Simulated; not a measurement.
**Si2NH7OF2: single-point calculation**

The run: single-point calculation of Si2NH7OF2. Method and program: RKS PBE0-D4/def2-TZVPP.

The geometry is the product side of a reaction. The reaction was set up to form Si1–N8 and O2–H7 and to break Si1–O2 and H7–N8 (atoms counted from 1 in the order of the input); sticks are drawn by distance alone. The geometry comes from this level: PBE0-D4/def2-TZVP.

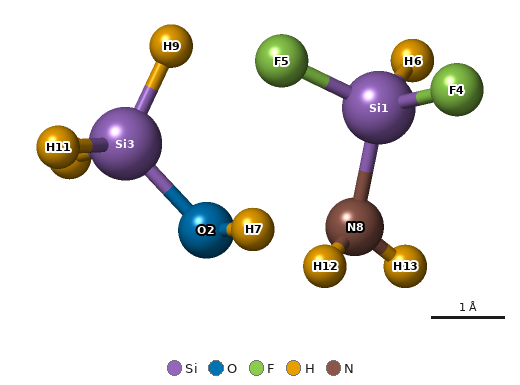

*The input geometry (ball-and-stick view, seen at a tilt; atoms are numbered from 1 in the order of the input).*

## Key numbers

- outcome: converged
- total energy: −24834.8426 eV
- mean-field energy: −24834.6194 eV
- dispersion energy: −0.2232 eV
- SCF solution under orbital rotations: stable
- HOMO: −8.33 eV
- LUMO: 0.12 eV
- hardware: 4 CPU threads and a GPU, shared host
- wall time: 1.7 s (CPU time 2.2 s)
- peak memory: 0.87 GiB

## The input
```yaml
crystal:
  periodic: [false, false, false]
  atoms:
    - {symbol: Si, position_ang: [-0.453883, 1.783078, 0.734485]}
    - {symbol: O, position_ang: [0.915883, -1.250133, -1.047471]}
    - {symbol: Si, position_ang: [-0.448625, -2.157499, -0.981015]}
    - {symbol: F, position_ang: [-0.564877, 3.085765, 1.632257]}
    - {symbol: F, position_ang: [-1.340342, 0.685241, 1.450527]}
    - {symbol: H, position_ang: [-0.964709, 2.099866, -0.604094]}
    - {symbol: H, position_ang: [0.982543, -0.487526, -0.449652]}
    - {symbol: N, position_ang: [1.125313, 1.144748, 0.636016]}
    - {symbol: H, position_ang: [-1.670811, -1.333763, -1.208906]}
    - {symbol: H, position_ang: [-0.337517, -3.174957, -2.053959]}
    - {symbol: H, position_ang: [-0.607277, -2.843065, 0.332373]}
    - {symbol: H, position_ang: [1.561412, 0.802617, 1.481873]}
    - {symbol: H, position_ang: [1.802888, 1.645530, 0.077666]}
basis:
  gaussian: {orbitals: def2-TZVPP}
hamiltonian: {xc: pbe0, dispersion: d4}
output: {orbitals: {seedname: orbitals}}
```

Launch command:
```bash
dft run in.yaml --threads 4 --pin off --events-out ev --progress --plain --max-ram 46080MiB --backend cuda --devices 0, --max-vram 37GiB
```

## Log
```
Functional definition: PBE0
  name "PBE0"
  cite "Adamo & Barone, J. Chem. Phys. 110, 6158 (1999) doi:10.1063/1.478522"
  cite "Perdew, Burke & Ernzerhof, Phys. Rev. Lett. 77, 3865 (1996) doi:10.1103/PhysRevLett.77.3865"
  parent pbe
  parameter a = 0.25
  parameter kappa = 0.804
  parameter beta = 0.06672455060314922
  exchange = (1 - a)*pbe_x(kappa = kappa, mu = beta*pi^2/3) + a*exact_x
  correlation = pbe_c(beta = beta)
1613 factors; their error is unknown
mean field evaluation 1: about -24824.0585 eV, gradient 8.2e1 eV
mean field evaluation 2: about -24810.9457 eV, gradient 1.2e2 eV
mean field evaluation 4: about -24834.4968 eV, gradient 6.3e0 eV
mean field evaluation 8: about -24834.5586 eV, gradient 6.6e-2 eV
mean field evaluation 16: about -24834.6193 eV, gradient 3.2e-5 eV
mean field -24834.61933353 eV, -912.6554269977 hartree, gradient 3.2e-5 eV, S^2 0.000000; 0 other end points of the search recorded, 0 dependent functions left out
reference -24834.61936923 eV, -912.6554283098 hartree; 34, 34 occupied and 272, 272 virtual orbitals, 1613 factors
Total energy: -24834.84255533 eV, -912.6636302474 hartree
```

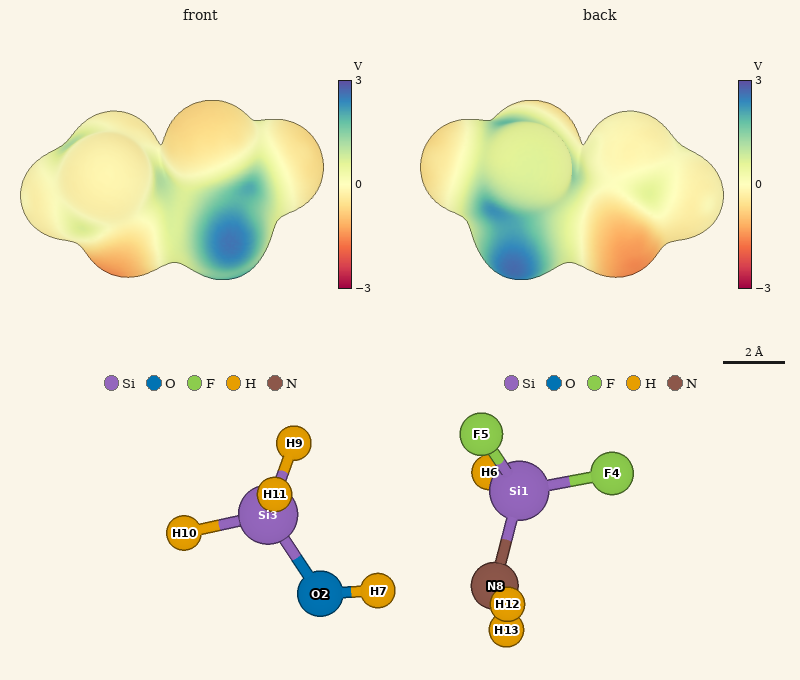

*The molecular electrostatic potential painted on the density surface at 0.002 e/bohr³, seen face on and from behind; the colour scale runs from red (negative) to blue (positive). The bare structure is drawn below in the same view.*

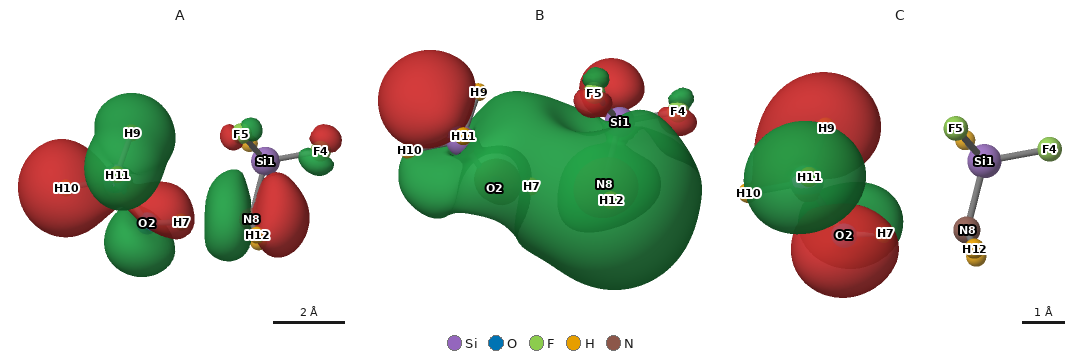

*Three frontier orbitals at ±0.05 Å⁻³ᐟ² (green and red are the two phases).*

A is the HOMO−1 (−8.82 eV). By Hirshfeld shares it lies mainly on O2 (20 %), Si3 (20 %), H10 (20 %) and N8 (15 %). C is the HOMO (−8.33 eV). It lies mainly on O2 (40 %), Si3 (20 %), H11 (15 %) and H9 (15 %). B is the LUMO (0.12 eV). It lies mainly on H12 (20 %), Si3 (15 %), H13 (15 %), Si1 (15 %) and N8 (10 %). The HOMO–LUMO gap is 8.45 eV between the orbital energies.

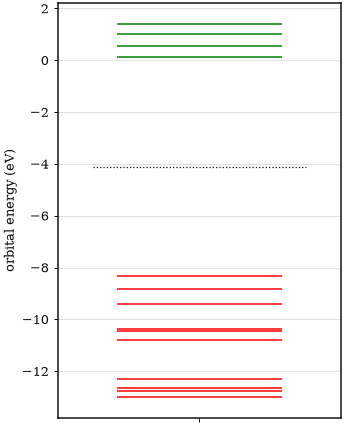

*Orbital energies near the frontier; the dotted line parts filled from empty levels, and levels within 0.02 eV of each other stand side by side.*

Highest filled −8.33 eV, lowest empty 0.12 eV, 8.45 eV apart.

Hardware: one NVIDIA H100 GPU, with 4 threads of AMD EPYC 7R13. The machine and GPU were shared with other jobs. The program was a development build.
